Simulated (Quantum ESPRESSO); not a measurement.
# Li2CuO2: which magnetic order is lowest

A self-consistent run ends on one state, which hangs on the start. Several orders of Li2CuO2 are started in Quantum ESPRESSO and their energies compared.

Program: Quantum ESPRESSO 7.5. Level of theory: LDA with U = 6 eV on Cu d (ortho-atomic projectors); plane waves with GBRV 1.5 LDA potentials, no spin-orbit coupling. Results are calculated unless marked as measured.

The experiments to compare with:

For Li2CuO2, orthorhombic Immm (earlier literature powder), “Refined Spin Wave Model and Multi-magnon Bound States in Li2CuO2” (2023, arxiv:2303.15639) quotes earlier work: moment (ordered moment per Cu2+) 0.96 ± 0.04 μB [Literature value from an earlier neutron study, cited in passing].

## (1) The starting structure

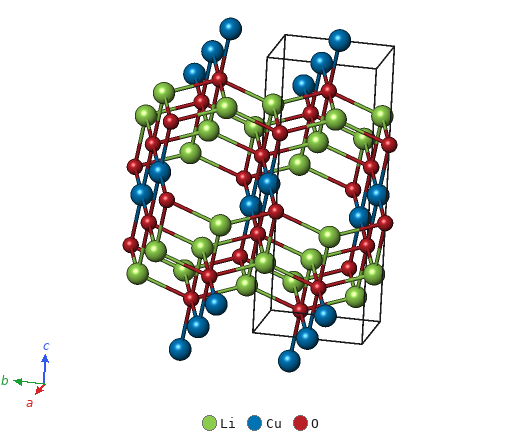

The cell as given, from a free direction (lithium green, copper blue, oxygen red). 2×2×1 cells are drawn. This picture shows the conventional cell, with its axes. Some periodic images of atoms are drawn too.

The cell comes from the Crystallography Open Database.

## (2) Start 1: ferro +

The signs are those of the starting moments on the seeded atoms, the atoms that are given a moment.

The input, pw.in:

```
&CONTROL
  calculation = 'scf'
  prefix = 'pwscf'
  outdir = './tmp'
  pseudo_dir = './pseudo'
  disk_io = 'nowf'
/
&SYSTEM
  ibrav = 0
  celldm(1) = 8
  nat = 5
  ntyp = 3
  ecutwfc = 40
  ecutrho = 280
  nbnd = 28
  occupations = 'smearing'
  smearing = 'fd'
  degauss = 0.00367493
  nspin = 2
  starting_magnetization(1) = 0
  starting_magnetization(2) = 0.0526
  starting_magnetization(3) = 0
/
&ELECTRONS
  conv_thr = 1d-08
  electron_maxstep = 150
  mixing_beta = 0.3
/
ATOMIC_SPECIES
Li      6.9400 li_lda_v1.4.uspp.F.UPF
Cu     63.5460 cu_lda_v1.2.uspp.F.UPF
O      15.9990 o_lda_v1.2.uspp.F.UPF
CELL_PARAMETERS alat
  -0.3378145285111    0.4316217144163    1.1075448600666
   0.3378145285111   -0.4316217144163    1.1075448600666
   0.3378145285111    0.4316217144163   -1.1075448600666
ATOMIC_POSITIONS crystal
Li      0.7869000000    0.2869000000    0.5000000000
Li      0.2131000000    0.7131000000    0.5000000000
Cu      0.5000000000    0.0000000000    0.5000000000
O       0.3577000000    0.3577000000    0.0000000000
O       0.6423000000    0.6423000000    0.0000000000
K_POINTS automatic
8 8 8 0 0 0
HUBBARD {ortho-atomic}
U Cu-3d 6.0000
```

The run is started by

```
$ OMP_NUM_THREADS=1 mpirun -n 4 pw.x -nk 4 -in pw.in > pw.out
```

The log of the run:

```text
Program PWSCF v.7.5 starts

     Message from routine setup:
     using ibrav=0 with symmetry is DISCOURAGED, use correct ibrav instead

     K-points division:     npool     =       4
     Subspace diagonalization in iterative solution of the eigenvalue problem:

     G-vector sticks info
     --------------------
     sticks:   dense  smooth     PW     G-vecs:    dense   smooth      PW
     Sum        1741     983    377                26175    11265    2693

     Using Slab Decomposition

     bravais-lattice index     =            0
     lattice parameter (alat)  =       8.0000  a.u.
     unit-cell volume          =     330.7295 (a.u.)^3
     number of atoms/cell      =            5
     number of atomic types    =            3
     number of electrons       =        37.00
     number of Kohn-Sham states=           28
     kinetic-energy cutoff     =      40.0000  Ry
     charge density cutoff     =     280.0000  Ry
     scf convergence threshold =      1.0E-08
     mixing beta               =       0.3000
     number of iterations used =            8  plain     mixing
     Exchange-correlation= SLA  PZ   NOGX NOGC
                           (   1   1   0   0   0   0   0)
     Hubbard projectors: ortho-atomic
     Hubbard parameters of DFT+U (Dudarev formulation) in eV:
     U(Cu-3d) =  6.0000

     Internal variables: lda_plus_u =T, lda_plus_u_kind = 0

     Internal variables: orbital_resolved =F, hub_pot_fix =F, apply_U = F

     celldm(1)=   8.000000  celldm(2)=   0.000000  celldm(3)=   0.000000
     celldm(4)=   0.000000  celldm(5)=   0.000000  celldm(6)=   0.000000

     crystal axes: (cart. coord. in units of alat)
               a(1) = (  -0.337815   0.431622   1.107545 )
               a(2) = (   0.337815  -0.431622   1.107545 )
               a(3) = (   0.337815   0.431622  -1.107545 )

     reciprocal axes: (cart. coord. in units 2 pi/alat)
               b(1) = ( -0.000000  1.158422  0.451449 )
               b(2) = (  1.480102 -0.000000  0.451449 )
               b(3) = (  1.480102  1.158422  0.000000 )

     PseudoPot. # 1 for Li read from file:
     li_lda_v1.4.uspp.F.UPF
     Pseudo is Ultrasoft, Zval =  3.0
     Generated by new atomic code, or converted to UPF format
     Using radial grid of  751 points,  5 beta functions with:
                l(1) =   0
                l(2) =   0
                l(3) =   0
                l(4) =   1
                l(5) =   1
     Q(r) pseudized with 10 coefficients,  rinner =    1.150   1.150   1.150

     PseudoPot. # 2 for Cu read from file:
     cu_lda_v1.2.uspp.F.UPF
     Pseudo is Ultrasoft + core correction, Zval = 19.0
     Generated by new atomic code, or converted to UPF format
     Using radial grid of  867 points,  6 beta functions with:
                l(1) =   0
                l(2) =   0
                l(3) =   1
                l(4) =   1
                l(5) =   2
                l(6) =   2
     Q(r) pseudized with  8 coefficients,  rinner =    1.150   1.150   1.150
                                                       1.150   1.150

     PseudoPot. # 3 for O  read from file:
     o_lda_v1.2.uspp.F.UPF
     Pseudo is Ultrasoft + core correction, Zval =  6.0
     Generated by new atomic code, or converted to UPF format
     Using radial grid of  737 points,  5 beta functions with:
                l(1) =   0
                l(2) =   0
                l(3) =   1
                l(4) =   1
                l(5) =   2
     Q(r) pseudized with  8 coefficients,  rinner =    0.900   0.900   0.900
                                                       0.900   0.900

     atomic species   valence    mass     pseudopotential
     Li                3.00     6.94000     Li( 1.00)
     Cu               19.00    63.54600     Cu( 1.00)
     O                 6.00    15.99900     O ( 1.00)

     Starting magnetic structure
     atomic species   magnetization
     Li              0.000
     Cu              0.053
     O               0.000

      8 Sym. Ops., with inversion, found

   Cartesian axes

     site n.     atom                  positions (alat units)
         1        Li     tau(   1) = (  -0.0000000   0.4316217   0.6355092  )
         2        Li     tau(   2) = (   0.3378145   0.0000000   0.4720356  )
         3        Cu     tau(   3) = (   0.0000000   0.4316217   0.0000000  )
         4        O      tau(   4) = (   0.0000000  -0.0000000   0.7923376  )
         5        O      tau(   5) = (  -0.0000000  -0.0000000   1.4227521  )

     number of k points=    95  Fermi-Dirac smearing, width (Ry)=  0.0037
                       cart. coord. in units 2pi/alat
        k(    1) = (   0.0000000   0.0000000   0.0000000), wk =   0.0019531
        k(    2) = (   0.1850128   0.1448027   0.0000000), wk =   0.0078125
        k(    3) = (   0.3700255   0.2896054   0.0000000), wk =   0.0078125
        k(    4) = (   0.5550383   0.4344082   0.0000000), wk =   0.0078125
        k(    5) = (  -0.7400511  -0.5792109   0.0000000), wk =   0.0039062
        [... 90 further k-points ...]

     Dense  grid:    26175 G-vectors     FFT dimensions: (  54,  54,  54)

     Smooth grid:    11265 G-vectors     FFT dimensions: (  40,  40,  40)

     Check: negative core charge=   -0.000003
     Generating pointlists ...
     new r_m :   0.1894 (alat units)  1.5155 (a.u.) for type    1
     new r_m :   0.1906 (alat units)  1.5247 (a.u.) for type    2
     new r_m :   0.1894 (alat units)  1.5155 (a.u.) for type    3

     Initial potential from superposition of free atoms

     starting charge      35.0985, renormalised to      37.0000

     STARTING HUBBARD OCCUPATIONS:

     =================== HUBBARD OCCUPATIONS ===================
     ------------------------ ATOM    3 ------------------------
     Tr[ns(  3)] (up, down, total) =   5.00000  3.00000  8.00000
     Atomic magnetic moment for atom   3 =   2.00000
     [... lines left out ...]
     Number of occupied Hubbard levels =    8.0000

     Atomic wfc used for Hubbard projectors are orthogonalized

     Starting wfcs are   31 randomized atomic wfcs

     Self-consistent Calculation

     iteration #  1     ecut=    40.00 Ry     beta= 0.30
     Davidson diagonalization with overlap
     ethr =  1.00E-02,  avg # of iterations =  3.9

     =================== HUBBARD OCCUPATIONS ===================
     ------------------------ ATOM    3 ------------------------
     Tr[ns(  3)] (up, down, total) =   4.38185  1.24153  5.62338
     Atomic magnetic moment for atom   3 =   3.14031
     [... lines left out ...]
     Number of occupied Hubbard levels =    5.6234

     total energy              =    -490.15744387 Ry
     estimated scf accuracy    <      17.59377327 Ry

     total magnetization       =     3.06 Bohr mag/cell
     absolute magnetization    =     3.37 Bohr mag/cell

     iteration #  2     ecut=    40.00 Ry     beta= 0.30
     Davidson diagonalization with overlap
     ethr =  1.00E-02,  avg # of iterations =  3.0

     total energy              =    -496.33516473 Ry
     estimated scf accuracy    <       8.87391053 Ry

     total magnetization       =     0.13 Bohr mag/cell
     absolute magnetization    =     0.15 Bohr mag/cell

     iteration #  3     ecut=    40.00 Ry     beta= 0.30
     Davidson diagonalization with overlap
     ethr =  1.00E-02,  avg # of iterations =  2.0

     total energy              =    -496.64510324 Ry
     estimated scf accuracy    <       1.96606130 Ry

     total magnetization       =     0.73 Bohr mag/cell
     absolute magnetization    =     0.78 Bohr mag/cell

     [... further iterations left out ...]

     iteration # 13     ecut=    40.00 Ry     beta= 0.30
     Davidson diagonalization with overlap
     ethr =  1.22E-08,  avg # of iterations =  1.2

     total energy              =    -496.84591193 Ry
     estimated scf accuracy    <       0.00000268 Ry

     total magnetization       =     1.00 Bohr mag/cell
     absolute magnetization    =     1.09 Bohr mag/cell

     iteration # 14     ecut=    40.00 Ry     beta= 0.30
     Davidson diagonalization with overlap
     ethr =  7.25E-09,  avg # of iterations =  1.0

     total energy              =    -496.84591183 Ry
     estimated scf accuracy    <       0.00000105 Ry

     total magnetization       =     1.00 Bohr mag/cell
     absolute magnetization    =     1.09 Bohr mag/cell

     iteration # 15     ecut=    40.00 Ry     beta= 0.30
     Davidson diagonalization with overlap
     ethr =  2.84E-09,  avg # of iterations =  1.0

     total energy              =    -496.84591183 Ry
     estimated scf accuracy    <       0.00000019 Ry

     total magnetization       =     1.00 Bohr mag/cell
     absolute magnetization    =     1.09 Bohr mag/cell

     iteration # 16     ecut=    40.00 Ry     beta= 0.30
     Davidson diagonalization with overlap
     ethr =  5.07E-10,  avg # of iterations =  2.1

     Magnetic moment per site  (integrated on atomic sphere of radius R)
     atom   1 (R=0.189)  charge=  2.1767  magn=  0.0045
     atom   2 (R=0.189)  charge=  2.1767  magn=  0.0045
     atom   3 (R=0.191)  charge= 16.4498  magn=  0.6413
     atom   4 (R=0.189)  charge=  5.3336  magn=  0.1649
     atom   5 (R=0.189)  charge=  5.3336  magn=  0.1649

     End of self-consistent calculation

     =================== HUBBARD OCCUPATIONS ===================
     ------------------------ ATOM    3 ------------------------
     Tr[ns(  3)] (up, down, total) =   4.92126  4.30183  9.22309
     Atomic magnetic moment for atom   3 =   0.61944
     [... lines left out ...]
     Number of occupied Hubbard levels =    9.2231

     Number of k-points >= 100: set verbosity='high' to print the bands.

     the Fermi energy is     6.6417 ev

!    total energy              =    -496.84591187 Ry
     estimated scf accuracy    <          2.1E-09 Ry
     smearing contrib. (-TS)   =      -0.00000006 Ry
     internal energy E=F+TS    =    -496.84591181 Ry

     The total energy is F=E-TS. E is the sum of the following terms:
     one-electron contribution =    -427.42602409 Ry
     hartree contribution      =     226.17669133 Ry
     xc contribution           =     -59.24438933 Ry
     ewald contribution        =    -236.44066904 Ry
     Hubbard energy            =       0.08847931 Ry

     total magnetization       =     1.00 Bohr mag/cell
     absolute magnetization    =     1.09 Bohr mag/cell

     convergence has been achieved in  16 iterations

=------------------------------------------------------------------------------=
   JOB DONE.
=------------------------------------------------------------------------------=
```

It took 2.4 min on 4 MPI ranks of Arm Neoverse N1, shared host; peak memory 0.5 GiB.

Spin moment in the atom's sphere by atom:

```
atom  spin moment in the atom's sphere (μB)
 Li1                                  0.004
 Li2                                  0.004
 Cu3                                  0.641
  O4                                  0.165
  O5                                  0.165
```

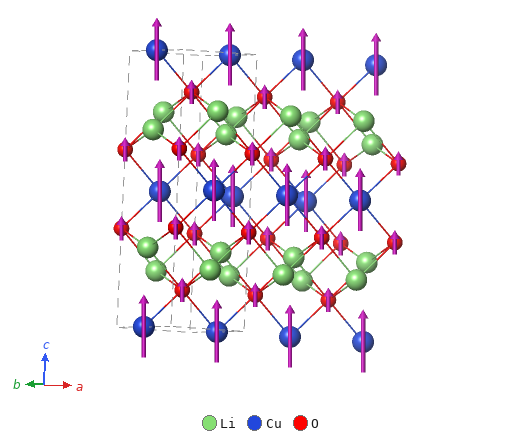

Spin moment in the atom's sphere as arrows, the longest 0.641 μB. Up and down stand for the sign. Arrows give size and sign along the axis of quantisation, drawn up and down the page. Each arrow also spans its atom, so small moments look longer than they are. 3×1×1 conventional cells are drawn. Some periodic images of atoms are drawn too.

Numbers from this step:

* smearing term TS: 7.90e-7 eV
* magnetization: 1 μB
* absolute magnetization: 1.091 μB
* final state: ferromagnetic

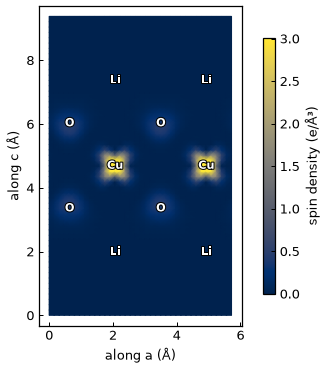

Spin density in the ac plane of the conventional cell at fractional y = 0.000, with atoms of Li and Cu and O within 0.2 Å of it. The map starts off the cell's origin, so that atoms lie inside it.

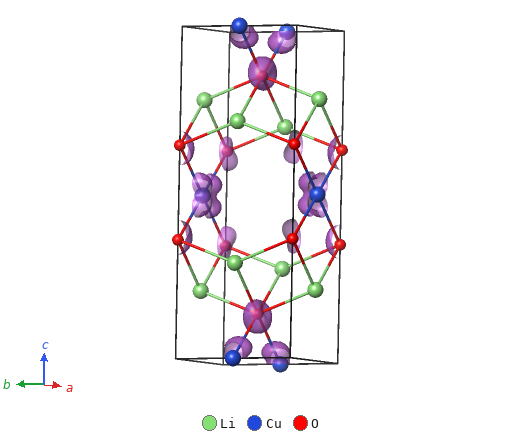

Surface of spin density = 0.13 e/Å³, which holds about 70 % of the integral of its size.

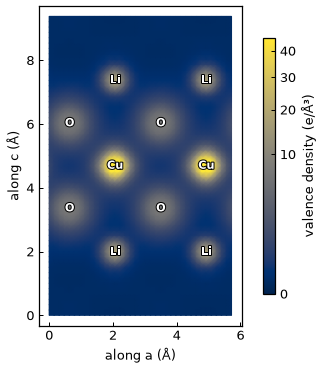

Valence density in the ac plane of the conventional cell at fractional y = 0.000, with atoms of Li and Cu and O within 0.2 Å of it. It is the smooth field of the valence electrons, not physical close to the nuclei. The map starts off the cell's origin, so that atoms lie inside it. The colour scale is stretched toward low values.

[end of part 1 of 2]

[Logs and program files are shortened in this print: banners, set-up blocks, solver, clock and traceback lines can be left out without a mark of their own.]

[Logs are printed without paths, hosts, clocks, repeated set-up lines and the standing remarks that a program may print on its own settings, such as how far it seeks lower states.]

[Hosts, paths, dates, database ids (printed as entryN), source tags and the programs' standing remarks are cut or masked in the printed files.]

[Where a cell is said to come from a database of computed structures, the database is the Materials Project.]
